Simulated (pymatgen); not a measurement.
# Reading strain from powder lines: Mg₃Au

Mg₃Au, hexagonal, space group P6₃/mmc (No. 194), a = 4.640 Å and c = 8.460 Å. Kinematic patterns for Cu Kα₁ radiation (1.5406 Å), computed for this cell and for copies with all axes scaled by +1.0 % and +2.0 %.

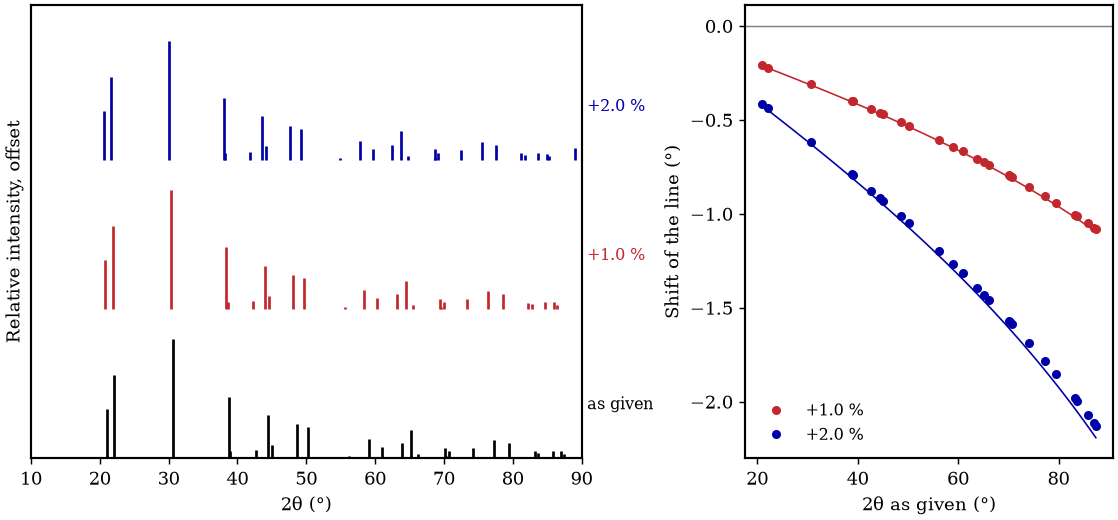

When every axis grows by 2.0 %, (002) at 20.98° moves by −0.42° and (310) at 87.44° by −2.13°. Differentiating Bragg's law gives Δ(2θ) = −2 tan θ · Δd/d (the curves on the right), so the same strain shifts lines at high angles most. That's why lattice constants are best taken from them.

Wall times of the underlying runs (pymatgen, X-ray powder pattern, Mg3Au): 3 runs, 1.2 to 1.3 s each, on 1 thread of Arm Neoverse V2, shared host.
